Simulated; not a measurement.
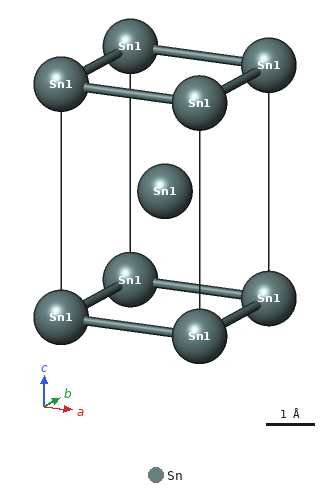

The structure as given in the input (ball-and-stick view of the cell 2 times as large as that of the calculation, set on its symmetry axes, seen slightly off an axis; atoms are numbered from 1 in the order of the input).

**Sn: single-point calculation**

- system: Sn (1 atom in the cell)
- method: DFT, PBEsol, plane waves, PAW, no spin polarisation

The structure derives from an entry of the Crystallography Open Database. Figures and captions count atoms from 1; the log counts them from 0 in places.

The input
```yaml
crystal:
  lattice:
    - [3.2346532634, 0.0, 0.0]
    - [0.0, 5.067758911, 0.0]
    - [1.6173266317, 2.5338794555, 1.6173266317]
  atoms:
    - { symbol: Sn, position: [0.0, 0.0, 0.0] }
basis:
  ecutwfc: 420
  ecutrho_ratio: 12
kpoints:
  mp_grid: { grid: [11, 7, 21] }
hamiltonian:
  xc: pbesol
scf:
  occupations: { method: gaussian, width: 0.1 }
output:
  forces: true
  eigenvalues: true
  stress: true
```

Launch command:
```bash
dft run input.yaml --threads 1 --pin off --max-ram 2560MiB --backend cpu --events-out ev --progress --plain --runs-dir out
```

Output
```
Warning: crystal.symmetry: narrowed to the stabiliser of the k-point mesh — unitary ops 16 → 4; excluded 12 operations that carry a point of the 11×7×21 mesh (shift [0, 0, 0]) off the mesh (the run samples exactly the mesh kpoints.mp_grid names, as under crystal.symmetry.detect: false, and its converged state has the mesh's symmetry, not the crystal's; ε∞, the Born charges and the force constants of a linear response (`dielectric:` by the response, `phonons.method: dfpt`) are averaged over those of the crystal's operations that the state keeps within a tolerance, where `mesh_tensors`, `unaveraged_element` or `gamma_mean_max_change_ev_ang2` stands beside them; a row that `dielectric.field_direction` solves alone is averaged likewise, with nothing beside; a Γ-centred mesh of equal divisions is mapped onto itself by every operation and keeps the whole group, as does a half-shifted one under kpoints.further_shifts: images)
Engine: dft, x86_64-unknown-linux-gnu
Pseudopotentials: kind: paw
Pseudopotential: Sn, paw, valence charge 14, recommended cutoff 420 eV (normal), Sn.paw
Functional definition: PBEsol
  exchange = pbesol_x
  correlation = pbesol_c
Crystal: 1 atoms, lattice volume = 26.512 Å³
Basis set: ecut = 420 eV, 533 PW (Γ), exchange–correlation on 80×120×80 points (8 copies of the dense FFT grid, shifted against one another)
Bands: 11, of which v1, the nominal top of the filled ones, is band 7 counted from 1 (6 counted from 0)
Symmetry: 4 space group operations
k-points: 464 of 1617
Non-local potential: Sn, projectors of the file, l = 0: 2, l = 1: 2, l = 2: 2, l = 3: 2
PAW form: soft (Blöchl's): semilocal exchange-correlation on the pseudo side does not see the compensation charge
PAW frozen core: Sn, regenerated for the run's functional, and the local potential with it (the file was generated under x = pbe(κ = 0.804, μ = 0.2195149727645171), c = pbe(β = 0.06672455060314922))
PAW one-centre angular grid: Sn, 590 points (default); XC on 64 Gauss nodes
Initial density: superposition of atomic densities (neutral atoms: chi_scale 0, normalization atom), corrected by the library's trained network
Initial wavefunctions: pseudopotential atomic-orbital guess
Functional: x = pbesol(κ = 0.804, μ = 0.12345679012345678), c = pbesol(β = 0.046)
SCF iter   1: F=—  HF=-5949.754945 eV  |F-HF|=—  |Δ(HF+E_count)|=         —  Δρ=2.60e-3  dr2=1.00e-3  ethr=1.77e-3  ⟨swp⟩=5.0  Hψ=30013  notcnv=0
preconditioner: auto → none  [metal: Δε(μ)=0.007 eV  Ē_g=23.111 eV  σ=0.100 eV  W_gap=0.04  n_scr=8 (ndim 8)  ℏωp=27.0 eV  f_vac=0.000  D(μ)=0.52/eV (n_scr^D=0)  sad-step TF]
SCF iter   2: F=—  HF=-5949.753939 eV  |F-HF|=—  |Δ(HF+E_count)|=   1.01e-3  Δρ=1.43e-3  dr2=3.30e-4  ethr=7.17e-6  ⟨swp⟩=1.8  Hψ=9186  notcnv=0
SCF iter   3: F=—  HF=-5949.753820 eV  |F-HF|=—  |Δ(HF+E_count)|=   1.19e-4  Δρ=4.35e-4  dr2=3.64e-5  ethr=2.36e-6  ⟨swp⟩=2.0  Hψ=8266  notcnv=0
SCF iter   4: F=—  HF=-5949.753786 eV  |F-HF|=—  |Δ(HF+E_count)|=   3.42e-5  Δρ=4.13e-5  dr2=4.45e-7  ethr=2.60e-7  ⟨swp⟩=2.0  Hψ=8266  notcnv=0
SCF iter   5: F=—  HF=-5949.753786 eV  |F-HF|=—  |Δ(HF+E_count)|=   7.98e-8  Δρ=2.53e-5  dr2=1.52e-7  ethr=3.18e-9  ⟨swp⟩=1.0  Hψ=5019  notcnv=0
SCF iter   6: F=-5949.753785 eV  HF=-5949.753785 eV  |F-HF|=3.20e-8  |Δ(HF+E_count)|=   8.16e-8  Δρ=9.88e-6  dr2=2.09e-8  ethr=7.14e-10  ⟨swp⟩=5.5  Hψ=22531  notcnv=0
SCF 1 converged in 6 iterations: F = -5949.753785 eV  dr2 = 2.09e-8
  greatest PAW one-centre occupation: 0.992 electrons in one spin orbital (limit 2), on the Sn atom at site 0 (counted from 0), in its partial waves of l = 2
```

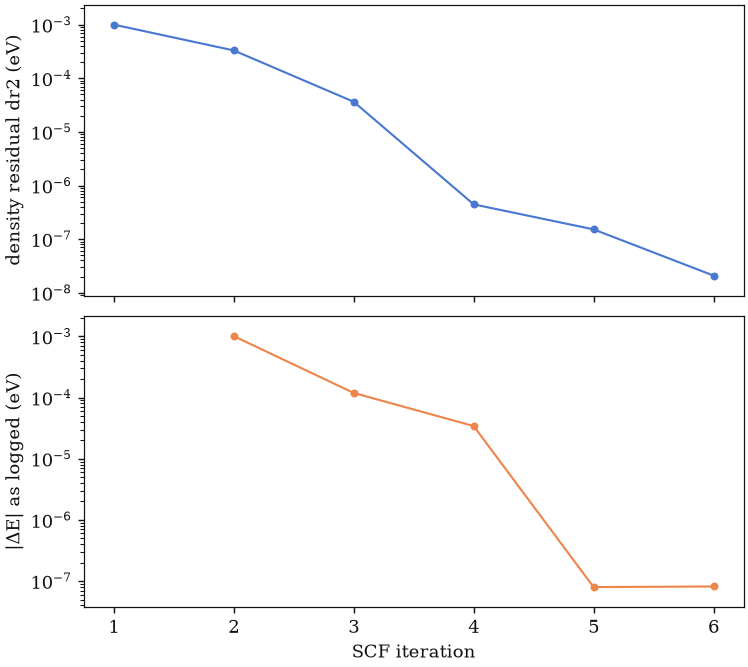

Convergence of the self-consistent field: density residual dr2 and size of the energy change against the SCF iteration. The residual falls at every step.

```
SCF converged after 6 iterations
Free energy (F): -5949.753785 eV
Harris-Foulkes:  -5949.753785 eV  (|F-HF|=3.20e-8)
Internal energy: -5949.751210 eV  (E = F + TS)
E sigma→0 (E₀):  -5949.752498 eV
Entropy (-TS):   -0.002576 eV (-2.576 meV/atom)
Fermi energy:    11.152288 eV
--- Per-component energies (eV) ---
  E_band       = -77.231143
  E_kinetic    = 186.693447
  E_local      = -808.521930  (includes V_loc(G=0)·N_el)
  E_nonlocal   = -30.895334
  E_hartree    = 512.481002
  E_xc         = -379.883286
  E_vxc        = -97.564064  (∫ρ·V_xc dr)
  E_paw        = -4063.384963  (= ΣΔE_a)
  E_vpaw       = -351.911855  (= ΣTr[D̂ρ^β])
  E_aug_tail   = -0.000000  (compensation charges beyond the density's cutoff)
  E_ewald      = -1366.524987
  E_core_change = 0.284840  (= ΣΔE_core)
  E_smearing   = -0.002576  (= −TS)
  E_closure    = -0.000000  (closes the sum)
  Σ components = -5949.753785   (vs F -5949.753785, Δ=0.00e0)
--- Forces (eV/Å), atoms counted from 1 ---
  atom   1  Sn     0.00000000     0.00000000     0.00000000
  max |Σ_I F_I| component: 2.37e-30 eV/Å
--- Stress (GPa, compression-positive) ---
        0.233922       0.000000      -0.111042
        0.000000      -1.129012      -0.000000
       -0.111042      -0.000000       0.373540
  P = ⅓ Tr σ = -0.1739 GPa (-1.739 kbar)
--- Band table (eV; the first three rows and the last of 464) ---
  k-point 0: bands = ["-10.4260", "-10.3455", "-10.3440", "-10.3319", "-10.2460", "-0.2151", "19.0029", "19.0047", "19.0294", "21.8713", "22.8870"]
  k-point 1: bands = ["-10.4148", "-10.3484", "-10.3404", "-10.3276", "-10.2504", "-0.0788", "17.7409", "18.2869", "19.1049", "21.3160", "23.4480"]
  k-point 2: bands = ["-10.3932", "-10.3563", "-10.3292", "-10.3086", "-10.2618", "0.3307", "15.5730", "16.5350", "19.3448", "21.4800", "23.7184"]
  k-point 463: bands = ["-10.3987", "-10.3709", "-10.3278", "-10.2169", "-10.1939", "4.3235", "6.4635", "15.2497", "17.7067", "20.4748", "21.4221"]
```

Key numbers

| quantity | value |
| --- | --- |
| outcome | converged |
| space group (tolerance 0.01 Å) | I4/mmm (139) |
| electrons treated | 14 |
| free energy | −5949.7538 eV |
| Fermi energy | 11.152 eV |
| gap on the k-point mesh | none (metallic) |
| pressure | −0.17 GPa |
| largest force (length of the vector) | under 0.001 eV/Å |
| hardware | 1 thread of AMD EPYC (Zen 5), 64 GiB of memory available, shared host |
| wall time | 3.1 s |
| peak memory | 0.55 GiB |

Settings chosen away from the usual ones: basis.ecutrho_ratio set to 12. Warnings of the run: the k-point mesh lowers the symmetry that the run can use.
